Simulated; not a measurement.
# Ti2O: one candidate structure

Where does Ti2O go from the start given, structure reported for this formula (P-3m1, No. 164)?

Program: an electronic-structure code. Level of theory: DFT PBE, scalar-relativistic, plane waves, PAW. These are calculated values, not measurements.

### Step 1. The starting structure

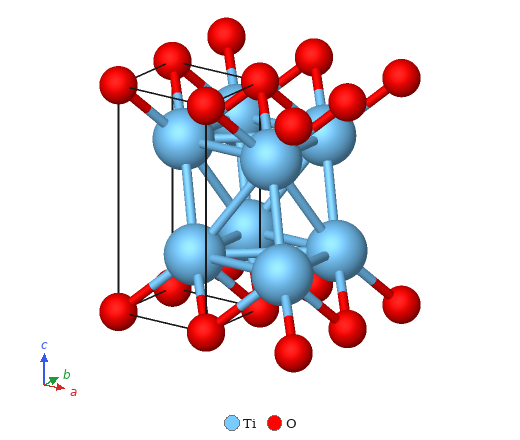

The starting structure, seen slightly off an axis (titanium blue, oxygen red). 2×2×1 cells are drawn. Atoms on the faces are drawn again on the opposite ones.

Structure file:

```
Ti O
1.0
     2.91940    0.00000    0.00000
    -1.45970    2.52827    0.00000
     0.00000    0.00000    4.71300
Ti O
2 1
Direct
  0.66667 0.33333 0.27874
  0.33333 0.66667 0.72126
  0.00000 0.00000 0.00000
```

### Step 2. Quick check of gap, pressure and forces

Input file input.yaml:

```yaml
crystal:
  lattice:
    - [2.9193980238, 0.0, 0.0]
    - [-1.4596990119, 2.5282728524, 0.0]
    - [0.0, 0.0, 4.713]
  atoms:
    - { symbol: Ti, position: [0.6666666667, 0.3333333333, 0.27874], spin: 1.0 }
    - { symbol: Ti, position: [0.3333333333, 0.6666666667, 0.72126], spin: 1.0 }
    - { symbol: O, position: [0.0, 0.0, 0.0] }
basis:
  ecutwfc: 420
kpoints:
  mp_grid: { grid: [9, 9, 4] }
hamiltonian:
  xc: pbe
scf:
  occupations: { method: gaussian, width: 0.1 }
  lower_state_search: "off"
output:
  forces: true
  stress: true
  eigenvalues: true
  populations: true
magnetization:
  spin_polarized: true
```

Output, shortened:

```text
Warning: RAYON_NUM_THREADS=1 ignored (pool sized by the plan → 1); use --threads N
[...]
Pseudopotentials: kind: paw
Pseudopotential: Ti, paw, valence charge 12, recommended cutoff 420 eV (normal), Ti.paw
Pseudopotential: O, paw, valence charge 6, recommended cutoff 420 eV (normal), O.paw
Functional definition: PBE
[...]
Crystal: 3 atoms, lattice volume = 34.787 Å³
Basis set: ecut = 420 eV, 687 PW (Γ), exchange–correlation on 40×40×64 points (8 copies of the dense FFT grid, shifted against one another)
Bands: 20, of which v1, the nominal top of the filled ones, is band 15 counted from 1 (14 counted from 0)
Symmetry: 12 space group operations
Space group: P-3m1 (ITA 164), of the structure as read, at distance tolerance 3.3e-5 Å
Magnetic group: BNS 164.85 (UNI 1315), of the structure as read, at distance tolerance 3.3e-5 Å
k-points: 43 of 324
[...]
Starting moments: Σ|m| = 2 μB on 2 of 3 sites
[...]
SCF iter   1: F=—  HF=-5574.024615 eV  |F-HF|=—  |Δ(HF+E_count)|=         —  Δρ=1.18e-1 (↑1.09e-1 ↓1.18e-1)  dr2=2.73e1  dr2_m=9.72e-1  M=0.290 μB ∫|m|=0.498 μB  β_m=0.30  ethr=3.10e-3  ⟨swp⟩=4.4  Hψ=6486  notcnv=0
[...]
spin-set hold released at iteration 7 (site moments contracting): the magnetisation degrees of freedom join the quasi-Newton model from the next iteration; the mixer history was flushed
[...]
SCF iter  17: F=-5569.570394 eV  HF=-5569.570394 eV  |F-HF|=1.82e-12  |Δ(HF+E_count)|=  9.28e-11  Δρ=7.11e-8 (↑7.11e-8 ↓3.49e-8)  dr2=8.82e-13  dr2_m=5.93e-13  M=-0.000 μB ∫|m|=0.000 μB  ethr=1.00e-12  ⟨swp⟩=1.0  Hψ=3993  notcnv=0
WARN: the starting moments were not kept: the SCF closed with an absolute magnetisation of 1.4e-6 μB, where they sum to 2 μB in size (2 sites). That is at most 0.1 of that sum. Measured as dr2_m measures the in/out step, that magnetisation stands 2.5e-13 eV from none, at or under the [...]
SCF converged after 17 iterations
Magnetization: -0.0000 μB (15.0000 up, 15.0000 down)
Absolute magnetization: 0.0000 μB (∫|ρ↑−ρ↓|, with the PAW one-centre terms)
Spin contamination: 0.0000 ħ² per cell (⟨S²⟩ above its minimum at these occupations)
Per-site moments (μB) at R_I (Å): [(3.611392127767775e-8, 0.8815129394801346), (3.611392122217483e-8, 0.8815129394801346), (2.3766240132117115e-8, 0.8815129394801346)]
Free energy (F): -5569.570394 eV
[...]
E sigma→0 (E₀):  -5569.568203 eV
Entropy (-TS):   -0.004381 eV (-1.460 meV/atom)
Fermi energy:    16.226134 eV
[...]
--- Forces (eV/Å), atoms counted from 1 ---
  atom   1  Ti    -0.00000000     0.00000000    -1.06135452
  atom   2  Ti     0.00000000    -0.00000000     1.06135452
  atom   3  O      0.00000000     0.00000000     0.00000000
[...]
--- Stress (GPa, compression-positive) ---
       10.256619      -0.000000      -0.000000
        0.000000      10.256619       0.000000
       -0.000000       0.000000      15.390463
  P = ⅓ Tr σ = 11.9679 GPa (119.679 kbar)
--- Band table (eV; the first three rows and the last of 86) ---
  k-point 0 ↑: bands = ["-40.9986", "-40.8165", "-17.7433", "-16.9609", "-16.9609", "-16.8529", "-16.8354", "-16.8354", "-4.9510", "8.5266", "10.3682", "10.3682", "12.4069", "15.6862", "16.5088", "16.5850", "16.5850", "17.0688", "17.0688", "17.5055"]
[...]
--- Löwdin populations: 3 sites ---
  site symbol       q [e]    m [muB]
     0     Ti     11.5207    -0.0000
     1     Ti     11.5207    -0.0000
     2      O      6.7182     0.0000
  spilling = 0.008017 (of n_electrons = 30.000000)
```

Wall time 7 s (1 thread of an Arm CPU, shared host); peak memory 0.32 GiB.

By site:

```csv
atom,Löwdin electrons
Ti1,11.52
Ti2,11.52
O3,6.72
```

The Löwdin counts miss 0.24 of the 30 electrons, which the atomic orbitals do not span, so they are no charges.

From the probe: pressure 12.0 GPa, largest force 1.06 eV/Å, gap on this mesh none (metal). Stress or forces are large, so a loose relaxation on a coarse mesh comes first.

### Step 3. A loose first relaxation

Input file input.yaml:

```yaml
crystal:
  lattice:
    - [2.9193980238, 0.0, 0.0]
    - [-1.4596990119, 2.5282728524, 0.0]
    - [0.0, 0.0, 4.713]
  atoms:
    - { symbol: Ti, position: [0.6666666667, 0.3333333333, 0.27874] }
    - { symbol: Ti, position: [0.3333333333, 0.6666666667, 0.72126] }
    - { symbol: O, position: [0.0, 0.0, 0.0] }
basis:
  ecutwfc: 420
kpoints:
  mp_grid: { grid: [6, 6, 4] }
hamiltonian:
  xc: pbe
scf:
  occupations: { method: gaussian, width: 0.1 }
  lower_state_search: "off"
output:
  forces: true
  stress: true
  eigenvalues: true
relax:
  adjacent_minimum: "off"
  f_tol: 0.04
  max_steps: 70
  cell: { stress_tol: 0.4 }
```

Output:

```text
Warning: RAYON_NUM_THREADS=1 ignored (pool sized by the plan → 1); use --threads N
Engine: dft, aarch64-unknown-linux-gnu
[... 4 set-up lines as earlier in the session ...]
  parameter kappa = 0.804
  parameter beta = 0.06672455060314922
  exchange = pbe_x(kappa = kappa, mu = beta*pi^2/3)
  correlation = pbe_c(beta = beta)
Crystal: 3 atoms, lattice volume = 34.787 Å³
Basis set: ecut = 420 eV, 687 PW (Γ), exchange–correlation on 40×40×64 points (8 copies of the dense FFT grid, shifted against one another)
Bands: 19, of which v1, the nominal top of the filled ones, is band 15 counted from 1 (14 counted from 0)
[... 2 set-up lines as earlier in the session ...]
k-points: 24 of 144
Non-local potential: Ti, projectors of the file, l = 0: 3, l = 1: 2, l = 2: 3, l = 3: 1
Non-local potential: O, projectors of the file, l = 0: 2, l = 1: 2, l = 2: 1
PAW form: soft (Blöchl's): semilocal exchange-correlation on the pseudo side does not see the compensation charge
PAW one-centre angular grid: Ti, 590 points (default); XC on 64 Gauss nodes
PAW one-centre angular grid: O, 110 points (default); XC on 64 Gauss nodes
Initial density: superposition of atomic densities (neutral atoms: chi_scale 0, normalization atom), corrected by the library's trained network
Initial wavefunctions: pseudopotential atomic-orbital guess
Functional: x = pbe(κ = 0.804, μ = 0.2195149727645171), c = pbe(β = 0.06672455060314922)
SCF iter   1: F=—  HF=-5569.569061 eV  |F-HF|=—  |Δ(HF+E_count)|=         —  Δρ=7.63e-3  dr2=2.44e-2  ethr=1.77e-3  ⟨swp⟩=4.2  Hψ=1720  notcnv=0
preconditioner: auto → none  [metal: Δε(μ)=0.082 eV  Ē_g=8.109 eV  σ=0.100 eV  W_gap=0.43  n_scr=8 (ndim 8)  ℏωp=23.6 eV  f_vac=0.000  D(μ)=1.12/eV (n_scr^D=2)  sad-step TF]
SCF iter   2: F=—  HF=-5569.566660 eV  |F-HF|=—  |Δ(HF+E_count)|=   2.40e-3  Δρ=4.66e-3  dr2=1.28e-2  ethr=8.13e-5  ⟨swp⟩=1.0  Hψ=648  notcnv=0
SCF iter   3: F=—  HF=-5569.564666 eV  |F-HF|=—  |Δ(HF+E_count)|=   1.99e-3  Δρ=2.42e-3  dr2=3.36e-3  ethr=4.28e-5  ⟨swp⟩=2.1  Hψ=703  notcnv=0
SCF iter   4: F=—  HF=-5569.563878 eV  |F-HF|=—  |Δ(HF+E_count)|=   7.88e-4  Δρ=4.28e-4  dr2=9.82e-5  ethr=1.12e-5  ⟨swp⟩=2.0  Hψ=696  notcnv=0
SCF iter   5: F=—  HF=-5569.563887 eV  |F-HF|=—  |Δ(HF+E_count)|=   8.63e-6  Δρ=1.04e-4  dr2=2.03e-6  ethr=3.27e-7  ⟨swp⟩=2.0  Hψ=694  notcnv=0
SCF iter   6: F=—  HF=-5569.563888 eV  |F-HF|=—  |Δ(HF+E_count)|=   1.09e-6  Δρ=3.26e-5  dr2=2.22e-7  ethr=6.75e-9  ⟨swp⟩=2.3  Hψ=721  notcnv=0
SCF iter   7: F=-5569.563888 eV  HF=-5569.563888 eV  |F-HF|=1.54e-9  |Δ(HF+E_count)|=   1.37e-8  Δρ=4.01e-6  dr2=1.89e-9  ethr=3.33e-10  ⟨swp⟩=4.5  Hψ=1616  notcnv=0
SCF 1 converged in 7 iterations: F = -5569.563888 eV  dr2 = 1.89e-9
relax step   1: F+E_penalty+E_count = -5569.56388802 eV  Δ(F+E_penalty+E_count) = +0.000e0 eV  max|allowed force component| = 1.031e0 eV/Å  Δτ_max = 0.0000 Å  P = +11.965 GPa  Ω = 34.787 Å³  (7 SCF iters, dr2 threshold 1.00e-7 eV, accepted)
Crystal: 3 atoms, lattice volume = 37.783 Å³
Basis set: ecut = 420 eV, 713 PW (Γ), exchange–correlation on 40×40×64 points (8 copies of the dense FFT grid, shifted against one another)
Initial density: handed on by an earlier stage of this run
Initial wavefunctions: those handed on with the density
iter 1 solved again at ethr=2.02e-3 eV; its pass at ethr=3.10e-3 eV (dr2=6.06e-1 eV) is discarded
SCF iter   1: F=—  HF=-5569.825691 eV  |F-HF|=—  |Δ(HF+E_count)|=         —  Δρ=2.14e-2  dr2=6.07e-1  ethr=2.02e-3  ⟨swp⟩=1.0  Hψ=3173  notcnv=0
preconditioner: auto → Kerker (q_TF=auto, 2.625 Å⁻¹)  [metal: Δε(μ)=0.068 eV  Ē_g=8.176 eV  σ=0.100 eV  W_gap=0.34  n_scr=10 (ndim 8)  ℏωp=22.6 eV  f_vac=0.000  D(μ)=1.38/eV (n_scr^D=10)]
SCF iter   2: F=—  HF=-5569.745869 eV  |F-HF|=—  |Δ(HF+E_count)|=   7.98e-2  Δρ=1.31e-2  dr2=2.82e-1  ethr=2.02e-3  ⟨swp⟩=1.5  Hψ=471  notcnv=0
SCF iter   3: F=—  HF=-5569.670065 eV  |F-HF|=—  |Δ(HF+E_count)|=   7.58e-2  Δρ=3.44e-3  dr2=1.40e-2  ethr=9.41e-4  ⟨swp⟩=2.1  Hψ=793  notcnv=0
SCF iter   4: F=—  HF=-5569.666675 eV  |F-HF|=—  |Δ(HF+E_count)|=   3.39e-3  Δρ=1.46e-3  dr2=5.49e-4  ethr=4.66e-5  ⟨swp⟩=2.0  Hψ=579  notcnv=0
SCF iter   5: F=—  HF=-5569.666700 eV  |F-HF|=—  |Δ(HF+E_count)|=   2.50e-5  Δρ=2.26e-4  dr2=1.59e-5  ethr=1.83e-6  ⟨swp⟩=2.1  Hψ=599  notcnv=0
SCF iter   6: F=—  HF=-5569.666631 eV  |F-HF|=—  |Δ(HF+E_count)|=   6.92e-5  Δρ=6.55e-5  dr2=1.62e-6  ethr=5.30e-8  ⟨swp⟩=2.2  Hψ=744  notcnv=0
SCF iter   7: F=-5569.666630 eV  HF=-5569.666631 eV  |F-HF|=1.07e-7  |Δ(HF+E_count)|=   2.62e-7  Δρ=2.54e-5  dr2=1.69e-7  ethr=1.00e-9  ⟨swp⟩=6.4  Hψ=2194  notcnv=0
SCF 2 converged in 7 iterations: F = -5569.666630 eV  dr2 = 1.69e-7
relax step   2: F+E_penalty+E_count = -5569.66663050 eV  Δ(F+E_penalty+E_count) = -1.027e-1 eV  max|allowed force component| = 2.162e-1 eV/Å  Δτ_max = 0.0754 Å  P = -4.095 GPa  Ω = 37.783 Å³  energy of the carried Pulay correction = -6.544e-3 eV  (7 SCF iters, dr2 threshold 3.00e-7 eV, accepted)
Crystal: 3 atoms, lattice volume = 37.137 Å³
iter 1 solved again at ethr=6.11e-5 eV; its pass at ethr=3.10e-3 eV (dr2=1.83e-2 eV) is discarded
SCF iter   1: F=—  HF=-5569.695242 eV  |F-HF|=—  |Δ(HF+E_count)|=         —  Δρ=4.20e-3  dr2=1.89e-2  ethr=6.11e-5  ⟨swp⟩=1.0  Hψ=2825  notcnv=0
preconditioner: auto → Kerker (q_TF=auto, 2.633 Å⁻¹)  [metal: Δε(μ)=0.036 eV  Ē_g=7.957 eV  σ=0.100 eV  W_gap=0.20  n_scr=10 (ndim 8)  ℏωp=22.8 eV  f_vac=0.000  D(μ)=1.64/eV (n_scr^D=22)]
SCF iter   2: F=—  HF=-5569.692716 eV  |F-HF|=—  |Δ(HF+E_count)|=   2.53e-3  Δρ=2.48e-3  dr2=8.21e-3  ethr=6.11e-5  ⟨swp⟩=1.0  Hψ=456  notcnv=0
SCF iter   3: F=—  HF=-5569.690487 eV  |F-HF|=—  |Δ(HF+E_count)|=   2.23e-3  Δρ=8.06e-4  dr2=7.27e-4  ethr=2.74e-5  ⟨swp⟩=2.0  Hψ=540  notcnv=0
SCF iter   4: F=—  HF=-5569.690305 eV  |F-HF|=—  |Δ(HF+E_count)|=   1.82e-4  Δρ=3.17e-4  dr2=3.78e-5  ethr=2.42e-6  ⟨swp⟩=2.0  Hψ=578  notcnv=0
SCF iter   5: F=—  HF=-5569.690211 eV  |F-HF|=—  |Δ(HF+E_count)|=   9.49e-5  Δρ=5.97e-5  dr2=1.18e-6  ethr=1.26e-7  ⟨swp⟩=2.0  Hψ=600  notcnv=0
SCF iter   6: F=-5569.690210 eV  HF=-5569.690210 eV  |F-HF|=5.44e-8  |Δ(HF+E_count)|=   8.24e-8  Δρ=1.71e-5  dr2=1.10e-7  ethr=1.00e-9  ⟨swp⟩=6.0  Hψ=2087  notcnv=0
SCF 3 converged in 6 iterations: F = -5569.690210 eV  dr2 = 1.10e-7
relax step   3: F+E_penalty+E_count = -5569.69021037 eV  Δ(F+E_penalty+E_count) = -2.358e-2 eV  max|allowed force component| = 1.575e-2 eV/Å  Δτ_max = 0.0135 Å  P = -1.260 GPa  Ω = 37.137 Å³  energy of the carried Pulay correction = -5.179e-3 eV  (6 SCF iters, dr2 threshold 3.00e-7 eV, accepted)
Crystal: 3 atoms, lattice volume = 36.901 Å³
iter 1 solved again at ethr=3.38e-7 eV; its pass at ethr=3.10e-3 eV (dr2=1.01e-4 eV) is discarded
SCF iter   1: F=—  HF=-5569.691912 eV  |F-HF|=—  |Δ(HF+E_count)|=         —  Δρ=5.88e-4  dr2=1.03e-4  ethr=3.38e-7  ⟨swp⟩=2.1  Hψ=2855  notcnv=0
preconditioner: auto → Kerker (q_TF=auto, 2.636 Å⁻¹)  [metal: Δε(μ)=0.041 eV  Ē_g=8.037 eV  σ=0.100 eV  W_gap=0.23  n_scr=10 (ndim 8)  ℏωp=22.9 eV  f_vac=0.000  D(μ)=1.61/eV (n_scr^D=22)]
SCF iter   2: F=—  HF=-5569.691807 eV  |F-HF|=—  |Δ(HF+E_count)|=   1.05e-4  Δρ=3.21e-4  dr2=3.49e-5  ethr=3.38e-7  ⟨swp⟩=1.0  Hψ=456  notcnv=0
SCF iter   3: F=—  HF=-5569.691799 eV  |F-HF|=—  |Δ(HF+E_count)|=   7.84e-6  Δρ=5.49e-5  dr2=1.91e-6  ethr=1.16e-7  ⟨swp⟩=2.0  Hψ=527  notcnv=0
iter 4 did not close the SCF: its close was put off for the readings that it lacked (scf_convergence_deferred on its scf_iter line)
SCF iter   4: F=-5569.691799 eV  HF=-5569.691799 eV  |F-HF|=5.65e-8  |Δ(HF+E_count)|=   4.08e-7  Δρ=2.22e-5  dr2=1.36e-7  ethr=6.38e-9  ⟨swp⟩=2.0  Hψ=594  notcnv=0
iter 5 did not close the SCF: its close was put off for the readings that it lacked (scf_convergence_deferred on its scf_iter line)
SCF iter   5: F=-5569.691799 eV  HF=-5569.691799 eV  |F-HF|=6.41e-9  |Δ(HF+E_count)|=   2.10e-8  Δρ=5.93e-6  dr2=1.26e-8  ethr=4.52e-10  ⟨swp⟩=2.0  Hψ=617  notcnv=0
SCF iter   6: F=-5569.691799 eV  HF=-5569.691799 eV  |F-HF|=5.91e-11  |Δ(HF+E_count)|=  9.82e-10  Δρ=9.81e-7  dr2=3.33e-10  ethr=4.21e-11  ⟨swp⟩=2.1  Hψ=1391  notcnv=0
SCF 4 converged in 6 iterations: F = -5569.691799 eV  dr2 = 3.33e-10
relax step   4: F+E_penalty+E_count = -5569.69179891 eV  Δ(F+E_penalty+E_count) = -1.589e-3 eV  max|allowed force component| = 1.707e-2 eV/Å  Δτ_max = 0.0023 Å  P = -0.016 GPa  Ω = 36.901 Å³  energy of the carried Pulay correction = -4.675e-3 eV  (6 SCF iters, dr2 threshold 3.00e-7 eV, accepted)
Basis set: ecut = 420 eV, 713 PW (Γ), exchange–correlation on 40×40×72 points (8 copies of the dense FFT grid, shifted against one another)
Initial wavefunctions: pseudopotential atomic-orbital guess (no wavefunctions were taken with the density)
iter 1 solved again at ethr=6.01e-8 eV; its pass at ethr=3.10e-3 eV (dr2=1.80e-5 eV) is discarded
SCF iter   1: F=—  HF=-5569.697955 eV  |F-HF|=—  |Δ(HF+E_count)|=         —  Δρ=5.69e-4  dr2=1.35e-5  ethr=6.01e-8  ⟨swp⟩=2.9  Hψ=2900  notcnv=0
preconditioner: auto → Kerker (q_TF=auto, 2.636 Å⁻¹)  [metal: Δε(μ)=0.042 eV  Ē_g=8.039 eV  σ=0.100 eV  W_gap=0.23  n_scr=10 (ndim 8)  ℏωp=22.9 eV  f_vac=0.000  D(μ)=1.61/eV (n_scr^D=22)]
SCF iter   2: F=—  HF=-5569.698069 eV  |F-HF|=—  |Δ(HF+E_count)|=   1.14e-4  Δρ=2.77e-4  dr2=2.53e-6  ethr=4.51e-8  ⟨swp⟩=2.0  Hψ=556  notcnv=0
SCF iter   3: F=—  HF=-5569.698107 eV  |F-HF|=—  |Δ(HF+E_count)|=   3.76e-5  Δρ=6.34e-5  dr2=2.10e-7  ethr=8.42e-9  ⟨swp⟩=2.0  Hψ=552  notcnv=0
SCF iter   4: F=—  HF=-5569.698108 eV  |F-HF|=—  |Δ(HF+E_count)|=   1.45e-6  Δρ=2.90e-6  dr2=2.11e-9  ethr=7.01e-10  ⟨swp⟩=2.0  Hψ=552  notcnv=0
iter 5 did not close the SCF: its close was put off for the readings that it lacked (scf_convergence_deferred on its scf_iter line)
SCF iter   5: F=-5569.698108 eV  HF=-5569.698108 eV  |F-HF|=2.04e-10  |Δ(HF+E_count)|=   4.62e-9  Δρ=4.92e-7  dr2=2.81e-10  ethr=7.04e-12  ⟨swp⟩=2.0  Hψ=567  notcnv=0
SCF iter   6: F=-5569.698108 eV  HF=-5569.698108 eV  |F-HF|=2.64e-11  |Δ(HF+E_count)|=  4.82e-11  Δρ=2.68e-7  dr2=2.97e-11  ethr=1.00e-12  ⟨swp⟩=2.0  Hψ=1376  notcnv=0
SCF 5 converged in 6 iterations: F = -5569.698108 eV  dr2 = 2.97e-11
relax step   5: F+E_penalty+E_count = -5569.69810803 eV  Δ(F+E_penalty+E_count) = -6.309e-3 eV  max|allowed force component| = 1.766e-2 eV/Å  Δτ_max = 0.0000 Å  P = +0.251 GPa  Ω = 36.901 Å³  stress off target by 3.28e-1 GPa  SCF on the basis re-selected at this cell (its energy is not comparable with the rows above)  (6 SCF iters)
basis re-selected at this cell: Δ(F+E_penalty+E_count) = -6.309e-3 eV, ΔP = +0.267 GPa vs the last step (what re-selecting the basis moved, of the pressure what is left beyond the Pulay correction that the steps carried, after the strain that the cell walked since its last selection, with what the two solves' SCF thresholds leave and, on support functions, any second-order correction that the steps lacked; it is no measure of the basis error at this ecutwfc). The dense FFT grid was sized anew with the basis: this SCF ran on 20×20×36 points, the steps before it on 20×20×32, so part of this shift can come from that change (see relax.cell in the input reference). This SCF's stress stands 3.28e-1 GPa from its target on what of the cell is left free (relax.cell.stress_tol is 4.00e-1 GPa) and its largest allowed force component is 1.77e-2 eV/Å (relax.f_tol is 4.00e-2 eV/Å): within both
SCF converged after 6 iterations
Free energy (F): -5569.698108 eV
Harris-Foulkes:  -5569.698108 eV  (|F-HF|=2.64e-11)
Internal energy: -5569.690081 eV  (E = F + TS)
E sigma→0 (E₀):  -5569.694094 eV
Entropy (-TS):   -0.008027 eV (-2.676 meV/atom)
Fermi energy:    15.161706 eV
--- Per-component energies (eV) ---
  E_band       = -268.540200
  E_kinetic    = 722.588404
  E_local      = -1783.873623  (includes V_loc(G=0)·N_el)
  E_nonlocal   = 63.079171
  E_hartree    = 723.372690
  E_xc         = -270.363673
  E_vxc        = -340.389637  (∫ρ·V_xc dr)
  E_paw        = -2252.924871  (= ΣΔE_a)
  E_vpaw       = -376.692424  (= ΣTr[D̂ρ^β])
  E_aug_tail   = 0.002649  (compensation charges beyond the density's cutoff)
  E_ewald      = -2771.570828
  E_smearing   = -0.008027  (= −TS)
  E_closure    = 0.000000  (closes the sum)
  Σ components = -5569.698108   (vs F -5569.698108, Δ=0.00e0)
--- Forces (eV/Å), atoms counted from 1 ---
  atom   1  Ti    -0.00000000    -0.00000000     0.01766173
  atom   2  Ti     0.00000000     0.00000000    -0.01766173
  atom   3  O     -0.00000000    -0.00000000     0.00000000
  max |Σ_I F_I| component: 4.63e-18 eV/Å
--- Stress (GPa, compression-positive) ---
        0.212373       0.000000       0.000000
        0.000000       0.212373      -0.000000
        0.000000      -0.000000       0.327928
  P = ⅓ Tr σ = 0.2509 GPa (2.509 kbar)
--- Band table (eV; the first three rows and the last of 24) ---
  k-point 0: bands = ["-42.1284", "-42.0094", "-18.7586", "-18.1552", "-18.1552", "-18.0736", "-18.0736", "-18.0565", "-6.0040", "7.4736", "9.0223", "9.0223", "11.3903", "14.9967", "15.3121", "15.6449", "15.6449", "16.1641", "16.1641"]
  k-point 1: bands = ["-42.1132", "-42.0249", "-18.6608", "-18.1641", "-18.1469", "-18.1469", "-18.0820", "-18.0820", "-5.9771", "7.2557", "8.9903", "8.9903", "12.0713", "14.3631", "15.4119", "15.4119", "15.9231", "16.2994", "16.2994"]
  k-point 2: bands = ["-42.0882", "-42.0501", "-18.4352", "-18.3993", "-18.1354", "-18.1354", "-18.0935", "-18.0935", "-5.9502", "7.0689", "8.9594", "8.9594", "13.2879", "13.5096", "15.2098", "15.2098", "16.3116", "17.0098", "17.0098"]
  k-point 23: bands = ["-41.9967", "-41.9967", "-18.5501", "-18.5501", "-18.4617", "-18.4543", "-18.1496", "-18.1496", "-5.5335", "7.5233", "7.5233", "8.2634", "13.8348", "14.3345", "14.3345", "16.1857", "16.1857", "16.4290", "17.8340"]
--- Relaxed structure (4 steps of the walk, 4 accepted, 1 SCFs on fresh bases) ---
  F+E_penalty+E_count = -5569.69810803 eV   max|allowed force component| = 1.766e-2 eV/Å   (the final SCF, on the basis selected at the relaxed cell)
  cell:  # Å, volume = 36.9012 Å³
    - [2.9832945874105032, 0.0, 1.4115226452875416e-17]
    - [-1.4916472937052516, 2.5836088996701116, -7.057613226437711e-18]
    - [2.2787253306899527e-17, 2.4561656176710736e-33, 4.787598189612309]
  atoms:
    - { symbol: Ti, position: [0.6666666666666667, 0.33333333333333337, 0.2651111560576512] }
    - { symbol: Ti, position: [0.33333333333333337, 0.6666666666666667, 0.7348888439423489] }
    - { symbol: O, position: [-2.986979758364411e-34, -2.28597478256455e-100, 2.967364920549937e-67] }
```

Run time: 5.9 s. Hardware: 1 thread of an Arm CPU, shared host; peak memory 0.3 GiB.

Relaxation path:

```csv
step,E - E(step 1) (eV/cell),largest force component (eV/Å),pressure (GPa),volume (Å³)
1,0.0000,1.0305,11.96,34.79
2,-0.1027,0.2162,-4.10,37.78
3,-0.1263,0.0157,-1.26,37.14
4,-0.1279,0.0171,-0.02,36.90
5,-0.1342,0.0177,0.25,36.90
```

Step 1 is the start. Step 5 repeats the geometry before it on a plane-wave basis chosen anew for that cell, so its energy need not be comparable with the rows above.

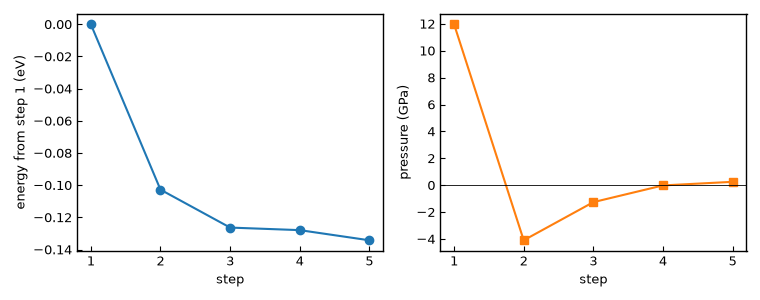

Energy and pressure along the relaxation.

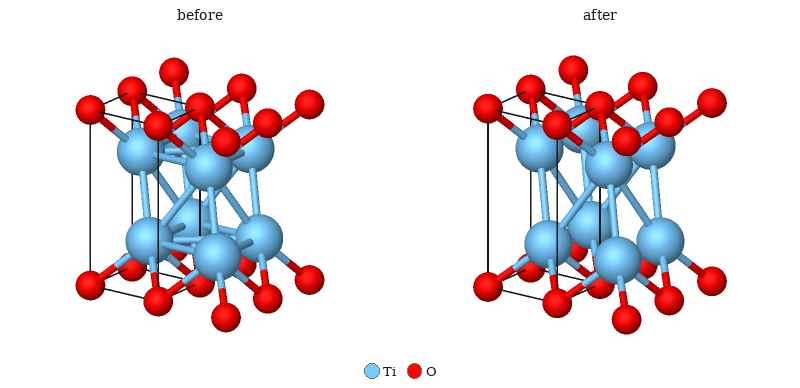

Before and after, at one scale.

|  | before | after | change |
| --- | --- | --- | --- |
| a (Å) | 2.919 | 2.983 | +2.2 % |
| b (Å) | 2.919 | 2.983 | +2.2 % |
| c (Å) | 4.713 | 4.788 | +1.6 % |
| volume (Å³/atom) | 11.60 | 12.30 | +6.1 % |
| shortest distance (Å) | 2.137 | 2.140 | +0.1 % |
| space group (0.01 Å) | P-3m1 | P-3m1 | same |

Forces and stress were held to the start's 12 operations: a distortion of lower symmetry was not tested.

[end of part 1 of 2]
